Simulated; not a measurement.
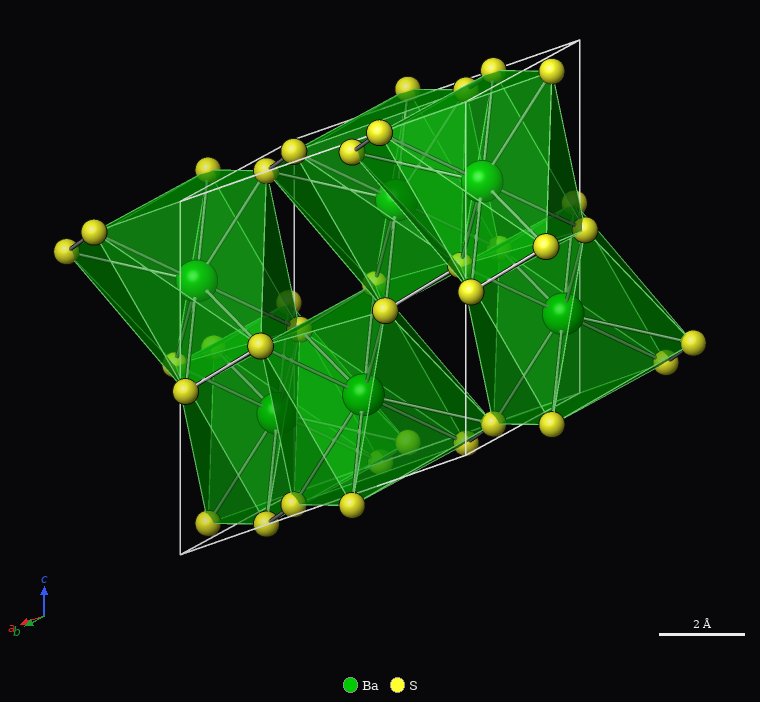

Figure 1. The input geometry (polyhedral view of the cell 2 times as large as that of the calculation, set on its symmetry axes, seen at an oblique angle; polyhedra are completed across the faces of the cell). An atom can appear more than once, as a periodic image.

**Single-point calculation, with input and output: BaS2**

- system: BaS2 (6 atoms in the cell)
- method: DFT PBE, scalar-relativistic, plane waves, PAW, no spin polarisation

The structure derives from an entry of the Crystallography Open Database. Figures and captions count atoms from 1; the log counts them from 0 in places.

Input file
```yaml
crystal:
  lattice:
    - [4.6495004304, -2.3680002192, 0.0]
    - [4.6495004304, 2.3680002192, 0.0]
    - [-4.2731503955, 0.0, 7.9129207325]
  atoms:
    - { symbol: Ba, position: [0.8554, 0.1446, 0.25] }
    - { symbol: Ba, position: [0.1446, 0.8554, 0.75] }
    - { symbol: S, position: [0.8058, 0.5148, 0.0206] }
    - { symbol: S, position: [0.4852, 0.1942, 0.4794] }
    - { symbol: S, position: [0.1942, 0.4852, 0.9794] }
    - { symbol: S, position: [0.5148, 0.8058, 0.5206] }
basis:
  ecutwfc: 420
  ecutrho_ratio: 4
kpoints:
  mp_grid: { grid: [6, 6, 4] }
hamiltonian:
  xc: pbe
scf:
  occupations: { method: gaussian, width: 0.05 }
output:
  forces: true
  stress: true
  eigenvalues: true
```

Run on 4 threads of Arm Neoverse V1, 24 GiB of memory available, shared host.

Command:
```bash
dft run input.yaml --threads 4 --pin off --max-ram 8192MiB --backend cpu --events-out ev --progress --plain --runs-dir out
```

Log
```
Engine: dft, aarch64-unknown-linux-gnu
Pseudopotentials: kind: paw
Pseudopotential: Ba, paw, valence charge 10, recommended cutoff 420 eV (normal), Ba.paw
Pseudopotential: S, paw, valence charge 6, recommended cutoff 420 eV (normal), S.paw
Functional definition: PBE
  parameter kappa = 0.804
  parameter beta = 0.06672455060314922
  exchange = pbe_x(kappa = kappa, mu = beta*pi^2/3)
  correlation = pbe_c(beta = beta)
Crystal: 6 atoms, lattice volume = 174.243 Å³
Basis set: ecut = 420 eV, 3407 PW (Γ), exchange–correlation on 72×72×128 points (8 copies of the dense FFT grid, shifted against one another)
Bands: 28, of which v1, the nominal top of the filled ones, is band 22 counted from 1 (21 counted from 0)
Symmetry: 4 space group operations
Space group: C2/c (ITA 15), of the structure as read, at distance tolerance 5.6e-5 Å
k-points: 47 of 144
Non-local potential: Ba, projectors of the file, l = 0: 3, l = 1: 2, l = 2: 2, l = 3: 2
Non-local potential: S, projectors of the file, l = 0: 2, l = 1: 2, l = 2: 2
PAW form: soft (Blöchl's): semilocal exchange-correlation on the pseudo side does not see the compensation charge
PAW one-centre angular grid: Ba, 194 points (default); XC on 64 Gauss nodes
PAW one-centre angular grid: S, 110 points (default); XC on 64 Gauss nodes
Initial density: superposition of atomic densities (neutral atoms: chi_scale 0, normalization atom), corrected by the library's trained network
Initial wavefunctions: pseudopotential atomic-orbital guess
Functional: x = pbe(κ = 0.804, μ = 0.2195149727645171), c = pbe(β = 0.06672455060314922)
SCF iter   1: F=—  HF=-15516.041090 eV  |F-HF|=—  |Δ(HF+E_count)|=         —  Δρ=1.53e-3  dr2=2.73e-3  ethr=1.77e-3  ⟨swp⟩=8.7  Hψ=7938  notcnv=0  defer=3
preconditioner: auto → Resta (q_TF=auto, 2.169 Å⁻¹)  ε∞=3.7  [insulator: Δε(μ)=1.568 eV  Ē_g=10.827 eV  σ=0.050 eV  W_gap=1.00  n_scr=30 (ndim 8)  ℏωp=17.8 eV  f_vac=0.007  D(μ)=0.00/eV (n_scr^D=0)  ε∞_Penn≈3.7]
SCF iter   2: F=—  HF=-15516.041997 eV  |F-HF|=—  |Δ(HF+E_count)|=   9.07e-4  Δρ=8.64e-4  dr2=9.06e-4  ethr=6.21e-6  ⟨swp⟩=2.0  Hψ=2595  notcnv=0  defer=7
SCF iter   3: F=—  HF=-15516.042853 eV  |F-HF|=—  |Δ(HF+E_count)|=   8.56e-4  Δρ=1.80e-4  dr2=7.26e-5  ethr=2.06e-6  ⟨swp⟩=2.0  Hψ=2182  notcnv=0  defer=1
automatic band count: iteration 3 solves 27 bands in place of 28: the levels show a gap, and the empty bands left out lie too high to hold charge; the band table lists the bands solved (type scf.n_extra_bands for more)
SCF iter   4: F=—  HF=-15516.042922 eV  |F-HF|=—  |Δ(HF+E_count)|=   6.90e-5  Δρ=6.52e-5  dr2=9.65e-6  ethr=1.65e-7  ⟨swp⟩=2.0  Hψ=1716  notcnv=0  defer=1
SCF iter   5: F=—  HF=-15516.042926 eV  |F-HF|=—  |Δ(HF+E_count)|=   4.18e-6  Δρ=1.26e-5  dr2=3.36e-7  ethr=2.19e-8  ⟨swp⟩=2.0  Hψ=1805  notcnv=0  defer=1
SCF iter   6: F=-15516.042926 eV  HF=-15516.042926 eV  |F-HF|=2.37e-8  |Δ(HF+E_count)|=   3.36e-7  Δρ=2.50e-6  dr2=1.57e-8  ethr=2.27e-10  ⟨swp⟩=8.0  Hψ=5959  notcnv=0
SCF 1 converged in 6 iterations: F = -15516.042926 eV  dr2 = 1.57e-8
  greatest PAW one-centre occupation: 0.954 electrons in one spin orbital (limit 2), on the Ba atom at site 1 (counted from 0), in its partial waves of l = 0
SCF converged after 6 iterations
Free energy (F): -15516.042926 eV
Harris-Foulkes:  -15516.042926 eV  (|F-HF|=2.37e-8)
Internal energy: -15516.042926 eV  (E = F + TS)
E sigma→0 (E₀):  -15516.042926 eV
Fermi energy:    6.706134 eV
--- Per-component energies (eV) ---
  E_band       = -123.692131
  E_kinetic    = 767.875108
  E_local      = -1127.861602  (includes V_loc(G=0)·N_el)
  E_nonlocal   = 227.878859
  E_hartree    = 362.290058
  E_xc         = -727.591171
  E_vxc        = -624.790297  (∫ρ·V_xc dr)
  E_paw        = -12852.787824  (= ΣΔE_a)
  E_vpaw       = -91.372008  (= ΣTr[D̂ρ^β])
  E_aug_tail   = 0.000003  (compensation charges beyond the density's cutoff)
  E_ewald      = -2165.846358
  E_smearing   = -0.000000  (= −TS)
  E_closure    = 0.000000  (closes the sum)
  Σ components = -15516.042926   (vs F -15516.042926, Δ=0.00e0)
--- Forces (eV/Å), atoms counted from 1 ---
  atom   1  Ba     0.00000000    -0.04948876    -0.00000000
  atom   2  Ba     0.00000000     0.04948876     0.00000000
  atom   3  S     -0.06200428     0.04152858     0.07238453
  atom   4  S      0.06200428     0.04152858    -0.07238453
  atom   5  S      0.06200428    -0.04152858    -0.07238453
  atom   6  S     -0.06200428    -0.04152858     0.07238453
  max |Σ_I F_I| component: 1.39e-17 eV/Å
--- Stress (GPa, compression-positive) ---
        1.021805      -0.000000      -0.076469
       -0.000000       1.446982      -0.000000
       -0.076469      -0.000000       1.434215
  P = ⅓ Tr σ = 1.3010 GPa (13.010 kbar)
--- Band table (eV; the first three rows and the last of 47) ---
  k-point 0: bands = ["-20.5473", "-20.5254", "-8.3848", "-7.9956", "-5.8404", "-5.7999", "-5.7891", "-5.7608", "-5.7388", "-5.2360", "-3.7250", "-3.6041", "1.1308", "1.1925", "2.2166", "3.0624", "3.4532", "3.6135", "4.9176", "5.1666", "5.5939", "5.8251", "8.8249", "9.4808", "9.6450", "10.0830", "10.2204"]
  k-point 1: bands = ["-20.5441", "-20.5286", "-8.3354", "-8.0622", "-5.8302", "-5.8056", "-5.7876", "-5.7528", "-5.6691", "-5.3048", "-3.7074", "-3.6220", "1.1343", "1.1697", "2.4097", "3.0898", "3.3671", "3.3819", "5.0258", "5.2604", "5.5350", "5.6931", "8.7545", "9.2926", "9.6477", "10.0432", "10.4086"]
  k-point 2: bands = ["-20.5364", "-20.5364", "-8.2070", "-8.2070", "-5.8127", "-5.8127", "-5.7762", "-5.7762", "-5.4789", "-5.4789", "-3.6649", "-3.6649", "1.1443", "1.1443", "2.8696", "2.8696", "3.2079", "3.2079", "5.2942", "5.2942", "5.4666", "5.4666", "8.8392", "8.8392", "10.0222", "10.0222", "10.7896"]
  k-point 46: bands = ["-20.5308", "-20.5308", "-8.0289", "-8.0289", "-6.1915", "-6.1915", "-5.8604", "-5.8604", "-5.4494", "-5.4494", "-3.9807", "-3.9807", "2.9737", "2.9737", "3.1082", "3.1082", "3.2306", "3.2306", "5.0737", "5.0737", "5.5369", "5.5369", "7.6089", "7.6089", "10.0598", "10.0598", "10.3639"]
```

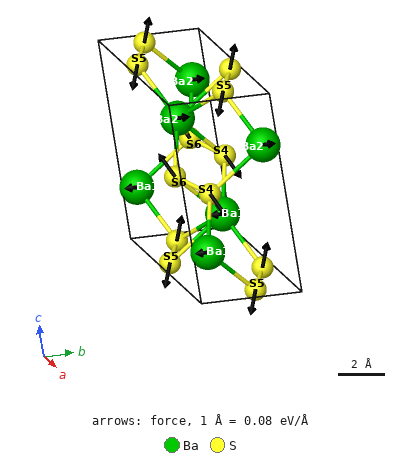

Figure 2. Forces on the atoms as black arrows (ball-and-stick view of the cell 2 times as large as that of the calculation, set on its symmetry axes, seen slightly off an axis; atoms are numbered from 1 in the order of the input). The largest act on all 4 S atoms (0.10 eV/Å); Ba1, Ba2 (0.05 eV/Å). The geometry is not a stationary point of this energy.

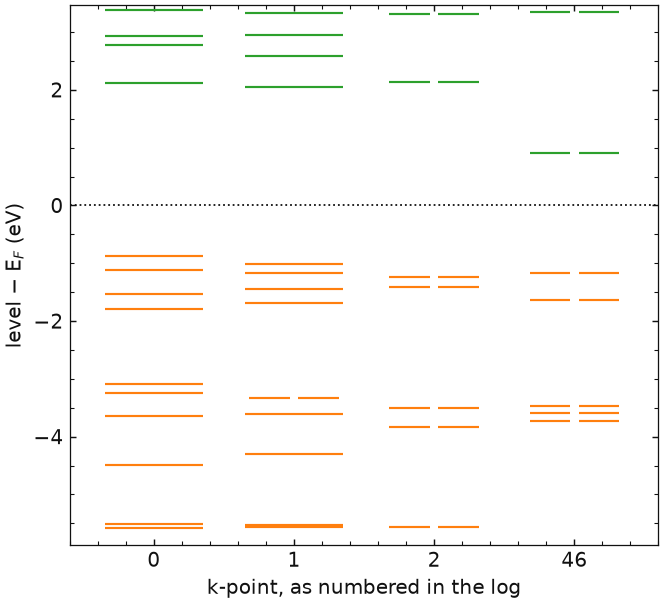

Figure 3. Kohn–Sham levels near the Fermi level (dotted) at the few k-points that the log prints; levels within 0.02 eV of each other stand side by side. Among these points the highest filled and lowest empty levels are 1.78 eV apart; the gap on the full mesh, 1.57 eV, has an edge at a point that isn't printed.

Key numbers

- outcome: converged
- space group (tolerance 0.01 Å): C2/c (15)
- electrons treated: 44
- free energy: −15516.0429 eV
- Fermi energy: 6.706 eV
- gap on the k-point mesh: 1.57 eV
- pressure: 1.30 GPa
- largest force (length of the vector): 0.104 eV/Å
- wall time: 4.2 s (CPU time 16 s)
- peak memory: 0.59 GiB
